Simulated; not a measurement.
# Sensitivity of the G0W0 gap of BaTiO3 (Barioperovskite)

A base run on BaTiO3 (Barioperovskite), then changed inputs.

Method: G0W0 on LDA, plane waves, norm-conserving pseudopotentials.

### 1. Set-up

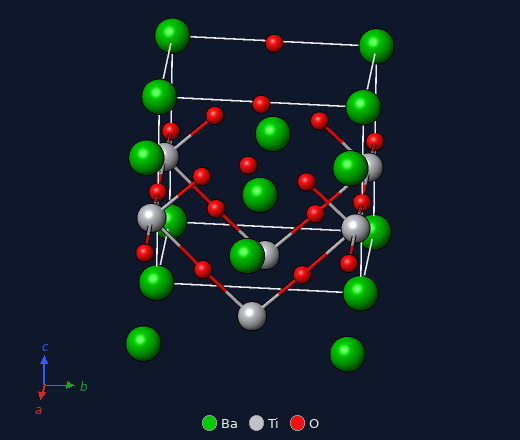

The starting structure, seen slightly off an axis (barium green, titanium light grey, oxygen red). 2×1×1 cells are drawn. This picture shows the conventional cell, with its axes. Some periodic images of atoms are drawn too.

The cell and positions come from the Crystallography Open Database and are kept as given unless a step says otherwise. Spin-orbit coupling is left out unless a step names it.

### 2. The base run: 4×4×4 mesh, 146 empty bands, screening to 100 eV, norm-conserving files

G0W0 replaces the xc potential by the self-energy, built once from these orbitals. Only a window of levels is corrected, while the sums run over the empty bands that the input names. This step takes norm-conserving files.

The input, input.yaml:

```yaml
crystal:
  lattice:
    - [3.9855, 0.0, 0.0]
    - [0.0, 2.8369, 2.84515]
    - [0.0, -2.8369, 2.84515]
  atoms:
    - { symbol: Ba, position: [0.0, 0.0, 0.0] }
    - { symbol: Ti, position: [0.5, 0.5124, 0.5124] }
    - { symbol: O, position: [0.0, 0.4874, 0.4874] }
    - { symbol: O, position: [0.5, 0.50524, 0.99184] }
    - { symbol: O, position: [0.5, 0.99184, 0.50524] }
kpoints:
  mp_grid: { grid: [4, 4, 4] }
hamiltonian:
  xc: lda
  pseudopotentials: { kind: nc }
scf:
  occupations: { method: fixed }
gw:
  n_empty_bands: 146
  ecut_chi: 100
  qp_bands: [v2, c2]
  qp_kpoints: band_edges
  screening: { model: contour_deformation }
```

Run with:

```bash
dft run input.yaml --threads 2 --pin off --max-ram 73728MiB --backend cuda --events-out ev --progress --plain --runs-dir out --devices 1 --max-vram 13GiB
```

Output:

```text
GPUs: using 1 of 1 available (devices: 1).
Engine: dft, x86_64-unknown-linux-gnu
Pseudopotentials: kind: nc
Pseudopotential: Ba, nc, valence charge 10, recommended cutoff 770 eV (normal), Ba.nc.paw (PseudoDojo's, or run here from an input of PseudoDojo's: the run reads no file of this project's for it)
Pseudopotential: Ti, nc, valence charge 12, recommended cutoff 1142.878222 eV (normal), Ti.nc.paw (PseudoDojo's, or run here from an input of PseudoDojo's: the run reads no file of this project's for it)
Pseudopotential: O, nc, valence charge 6, recommended cutoff 1142.878222 eV (normal), O.nc.paw (PseudoDojo's, or run here from an input of PseudoDojo's: the run reads no file of this project's for it)
Functional definition: SPW92
  exchange = slater_x
  correlation = pw_c
device memory: the entry about to start is reckoned to put 1.7 GiB on a device that reports 59.4 GiB free (of which the cap on the GPU budget leaves the run 13.0 GiB)
GPU FFT provider: cuFFT
GPU libraries: cuBLAS 13.8.2, cuFFT 12.4.0, cuSOLVER 12.3.4
Crystal: 5 atoms, lattice volume = 64.337 Å³
Basis set: ecut = 1142.878222 eV, 5637 PW (Γ)
Bands: 25, of which v1, the nominal top of the filled ones, is band 20 counted from 1 (19 counted from 0)
Symmetry: 4 space group operations
Space group: Amm2 (ITA 38), of the structure as read, at distance tolerance 4.0e-5 Å
k-points: 21 of 64 (time reversal used)
Non-local potential: Ba, projectors of the file, l = 0: 2, l = 1: 2, l = 2: 2, l = 3: 2
Non-local potential: Ti, projectors of the file, l = 0: 2, l = 1: 2, l = 2: 2
Non-local potential: O, projectors of the file, l = 0: 2, l = 1: 2, l = 2: 1
Initial density: superposition of atomic densities (chi_scale 0.1, normalization cell, long waves kept (reshape's long-wave potential 0.00 eV rms))
Initial wavefunctions: pseudopotential atomic-orbital guess
GPU buffer pool allocated for 91125 grid points (all kernels)
GPU transforms: local potential and band sums: pruned to the plane-wave sphere, on 45×45×45
Functional: x = slater, c = lda
SCF iter   1: F=—  HF=-3736.999306 eV  |F-HF|=—  |Δ(HF+E_count)|=         —  Δρ=5.16e-2  dr2=1.82e0  ethr=3.10e-3  ⟨swp⟩=5.5  Hψ=2271  notcnv=0  defer=53
preconditioner: auto → Resta (q_TF=auto, 2.521 Å⁻¹)  ε∞=5.9  [insulator: Δε(μ)=2.299 eV  Ē_g=11.464 eV  n_scr=18 (ndim 8)  ℏωp=25.4 eV  f_vac=0.000  ε∞_Penn≈5.9]
SCF iter   2: F=—  HF=-3736.507488 eV  |F-HF|=—  |Δ(HF+E_count)|=   4.92e-1  Δρ=2.56e-2  dr2=4.71e-1  ethr=3.10e-3  ⟨swp⟩=3.5  Hψ=852  notcnv=0  defer=51
SCF iter   3: F=—  HF=-3736.345793 eV  |F-HF|=—  |Δ(HF+E_count)|=   1.62e-1  Δρ=8.66e-3  dr2=5.41e-2  ethr=1.18e-3  ⟨swp⟩=2.8  Hψ=927  notcnv=0  defer=51
[...]
k-point 1: bands = [... 16 lower, 8.4731, 8.7027, 9.3358, 9.4411, 11.9211, 12.7099, 12.7650, 14.0944, ... 1 higher]
  k-point 2: bands = [... 16 lower, 8.0759, 8.2439, 9.1237, 9.2056, 11.9876, 13.4845, 13.5125, 14.0914, ... 1 higher]
  k-point 20: bands = [... 16 lower, 7.5851, 9.8757, 9.9113, 9.9215, 14.1267, 14.1690, 14.1798, 16.5980, ... 1 higher]
--- G₀W₀: contour deformation, 6 samples at zero and on the imaginary axis and 1 off it, 64 q-points, 146 empty bands' worth ---
  eigenvalues of the whole cell's RPA ε∞ on this k-mesh (on a slab, of 1 + 4πα/V) = 6.4897, 6.5548, 6.6153; static W/v taken at q = 0 is 0.152602
  gw.qp_kpoints: band_edges: 15 of 21 stored k-points solved, in 1 pass; an edge of the gap read off the rows below is read off those points alone
    valence top: of the k-points left out ik 17 came nearest to being solved in a further pass, in band 19 (counted from 1, as in the quasiparticle table): it holds the edge there only if its correction is more favourable than any solved in that band by at least 0.538 eV; those differ by 0.112 eV
    conduction bottom: of the k-points left out ik 4 came nearest to being solved in a further pass, in band 21 (counted from 1, as in the quasiparticle table): it holds the edge there only if its correction is more favourable than any solved in that band by at least 1.031 eV; those differ by 0.050 eV
  `?` marks the rows in doubt; gw_qp.tsv's column doubts and the gw_qp event give each row's grounds
    ik  band        ε_KS         Σx   Σc(E_QP)       V_xc       Z   E_QP_lin       E_QP  E_QP is
     0    19      9.7052   -25.9267     4.4597   -21.4459  0.7248     9.6841     9.6841  root
     0    20      9.7513   -26.0305     4.5175   -21.4874  0.7250     9.7256     9.7257  root
     0    21     11.7593   -12.5571    -6.3637   -20.4939  0.7362    13.3939    13.3325  root
     0    22     11.8228   -12.6845    -6.2550   -20.5026  0.7355    13.4469    13.3859  root
     1    19      9.3358   -25.3505     4.2969   -21.0379  0.7218     9.3201     9.3201  root
     1    20      9.4411   -25.7269     4.4982   -21.1946  0.7224     9.4070     9.4071  root
     1    21     11.9211   -12.9581    -6.3393   -20.8743  0.7322    13.5625    13.4981  root
     1    22     12.7099   -13.9910    -6.3628   -21.9074  0.7147    14.3352    14.2635  root
[...]
13    21     13.7788   -14.6731    -7.2415   -23.4827  0.6841    15.4507    15.3469  root ?
    13    22     13.8105   -14.6522    -7.2953   -23.5085  0.6820    15.4774    15.3716  root ?
[...]
18    19      9.4060   -25.1944     4.7963   -20.3037  0.7123     9.3115     9.3117  root
    18    20      9.8948   -25.7527     4.8317   -20.8707  0.7151     9.8444     9.8445  root
    18    21     13.8122   -14.6574    -7.2856   -23.5086  0.6823    15.4842    15.3778  root ?
    18    22     13.8139   -14.6841    -7.2690   -23.5127  0.6825    15.4787    15.3736  root ?
    20    19      9.9113   -25.8186     4.8383   -20.9361  0.7152     9.8671     9.8671  root
    20    20      9.9215   -25.8142     4.8305   -20.9419  0.7152     9.8797     9.8797  root
    20    21     14.1267   -14.6413    -7.6202   -23.8183  0.6714    15.7956    15.6836  root ?
    20    22     14.1690   -14.6709    -7.6963   -23.9259  0.6685    15.8426    15.7277  root ?
[key lines of the parts left out:]
SCF converged after 9 iterations
Free energy (F): -3736.334386 eV
Fermi energy:    9.921505 eV
```

Elapsed: 22 s, on 1 × NVIDIA H100 80GB HBM3 (shared by 6 runs) with 2 threads of AMD EPYC 7R13 (Zen 3), shared host; peak memory 1.5 GiB; 27 s of CPU time.

The column dr2 measures how far the density is from self-consistency, as an energy; F and HF (Harris–Foulkes) agree once it is small.

Numbers from this step:

* bands summed: 166
* RPA ε∞ on this mesh (eigenvalues): 6.490, 6.555, 6.615
* plane waves in the screening matrix: 147
* q-points in the mesh: 64
* G0W0 gap on the mesh: 3.453 eV
* k of the valence top: -0.5, -0.5, -0.5
* k of the conduction bottom: 0, 0, 0
* starting gap on the mesh: 1.838 eV
* Z at the valence top: 0.7152
* Z at the conduction bottom: 0.7362
* least direct G0W0 gap on the computed points: 3.607 eV

The gap on the mesh goes from 1.84 eV to 3.45 eV, a correction of +1.61 eV. Between the two edge states, bare exchange in place of the xc potential would open the gap by 12.81 eV, and correlation takes back 11.19 eV.

### 3. Variant: static remainder

input.yaml, as its differences from that of step 2:

```diff
@@ -19,3 +19,3 @@
 gw:
-  n_empty_bands: 146
+  n_empty_bands: 67
   ecut_chi: 100
@@ -24 +24,2 @@
   screening: { model: contour_deformation }
+  static_remainder: true
```

Output:

```text
Warning: gw takes pair_densities: pseudo, which can misplace gaps by tens of per cent, since gw.static_remainder lacks the terms of the atoms
GPUs: using 1 of 1 available (devices: 1).
[...]
GPU FFT provider: cuFFT
GPU libraries: cuBLAS 13.8.2, cuFFT 12.4.0, cuSOLVER 12.3.4
Crystal: 5 atoms, lattice volume = 64.337 Å³
Basis set: ecut = 1142.878222 eV, 5637 PW (Γ)
Bands: 25, of which v1, the nominal top of the filled ones, is band 20 counted from 1 (19 counted from 0)
[... 1 set-up line as in the run before ...]
[...]
k-points: 21 of 64 (time reversal used)
[...]
GPU buffer pool allocated for 91125 grid points (all kernels)
[...]
SCF iter   1: F=—  HF=-3736.999306 eV  |F-HF|=—  |Δ(HF+E_count)|=         —  Δρ=5.16e-2  dr2=1.82e0  ethr=3.10e-3  ⟨swp⟩=5.5  Hψ=2271  notcnv=0  defer=53
[...]
SCF iter   9: F=-3736.334386 eV  HF=-3736.334386 eV  |F-HF|=3.27e-8  |Δ(HF+E_count)|=   3.13e-8  Δρ=8.37e-6  dr2=3.94e-8  ethr=2.50e-10  ⟨swp⟩=14.4  Hψ=3375  notcnv=0
SCF 1 converged in 9 iterations: F = -3736.334386 eV  dr2 = 3.94e-8
[...]
NSCF: frozen V_eff on 21 k-points, pencils in batches of 32, up to order 100
[...]
NSCF: frozen V_eff on 21 k-points
G₀W₀ screening: q 1/21
[... further progress lines ...]
[...]
SCF converged after 9 iterations
Free energy (F): -3736.334386 eV
[...]
Internal energy: -3736.334386 eV  (E = F + TS)
E sigma→0 (E₀):  -3736.334386 eV
Fermi energy:    9.921505 eV
[...]
--- Band table (eV; the first three rows and the last of 21) ---
  k-point 0: bands = [... 16 lower, 8.7976, 9.5958, 9.7052, 9.7513, 11.7593, 11.8228, 11.9852, 14.0591, ... 1 higher]
  k-point 1: bands = [... 16 lower, 8.4731, 8.7027, 9.3358, 9.4411, 11.9211, 12.7099, 12.7650, 14.0944, ... 1 higher]
  k-point 2: bands = [... 16 lower, 8.0759, 8.2439, 9.1237, 9.2056, 11.9876, 13.4845, 13.5125, 14.0914, ... 1 higher]
  k-point 20: bands = [... 16 lower, 7.5851, 9.8757, 9.9113, 9.9215, 14.1267, 14.1690, 14.1798, 16.5980, ... 1 higher]
[...]
static-remainder magnitude (band-truncation diagnostic): 1.7365 eV
[...]
0    19      9.7052   -24.7786     4.2690   -19.9487  0.7260     9.1377     9.1444  root
     0    20      9.7513   -24.8751     4.3239   -19.9848  0.7263     9.1781     9.1849  root
     0    21     11.7593   -11.4475    -6.3762   -18.7922  0.7379    12.7470    12.7277  root
     0    22     11.8228   -11.5715    -6.2714   -18.8035  0.7372    12.8025    12.7835  root
     1    19      9.3358   -24.2980     4.1242   -19.6388  0.7229     8.7944     8.8008  root
     1    20      9.4411   -24.6618     4.3172   -19.7886  0.7236     8.8782     8.8851  root
     1    21     11.9211   -11.8084    -6.3545   -19.1235  0.7340    12.9012    12.8817  root
     1    22     12.7099   -12.7406    -6.3820   -20.0289  0.7165    13.6371    13.6162  root
[...]
20    19      9.9113   -24.8911     4.6633   -19.6915  0.7165     9.3685     9.3750  root
    20    20      9.9215   -24.8877     4.6555   -19.6979  0.7166     9.3807     9.3871  root
    20    21     14.1267   -13.1149    -7.5784   -21.5579  0.6731    15.0198    14.9913  root
    20    22     14.1690   -13.1336    -7.6481   -21.6487  0.6702    15.0652    15.0360  root
```

Wall time 14 s (1 × NVIDIA H100 80GB HBM3 (shared by 6 runs) with 2 threads); peak memory 1.2 GiB.

Against the base:

| setting | base | variant |
| --- | --- | --- |
| empty bands | 146 | 67 |
| static remainder | - | true |

| quantity | variant | base |
| --- | --- | --- |
| starting gap on the mesh | 1.838 | 1.838 |
| G0W0 gap on the mesh | 3.341 | 3.453 |
| least direct G0W0 gap on the computed points | 3.543 | 3.607 |
| Z at the valence top | 0.717 | 0.715 |
| Z at the conduction bottom | 0.738 | 0.736 |

### 4. What came out

- base: 3.45 eV, 22 s
- static remainder: 3.34 eV, 14 s

In words: Static remainder: the gap moves by −0.11 eV; such settings are too crude to quote. The variant differs from the base in empty bands and static remainder together, so the change can't be laid to one of them. This option needs pseudo pair densities, which the log warns can misplace gaps. All runs here use a coarse mesh and modest cutoffs; they test settings and are not final values. The 4×4×4 mesh is coarse for this cell (its supercell is 16 Å along the shortest edge). The RPA ε∞ on it, from the LDA start, is 6.49, 6.55 and 6.62; such meshes misread the long-range screening, most where the gap is narrow. The many-body steps are scalar-relativistic: spin-orbit coupling is not in them.

[Paths, hosts, dates, memory and timing lines, banners, echoed tables and standing remarks are left out of the program output.]

[Logs are printed without paths, hosts, clocks, repeated set-up lines and the standing remarks that a program may print on its own settings, such as how far it seeks lower states.]

[Runs of the session that timed out or met a known fault of the program may be left out.]

[Cells called generated may have been cut or substituted from an entry of the Crystallography Open Database or the Materials Project.]

[Hosts, paths, dates, database ids (printed as entryN), source tags and the programs' standing remarks are cut or masked in the printed files.]
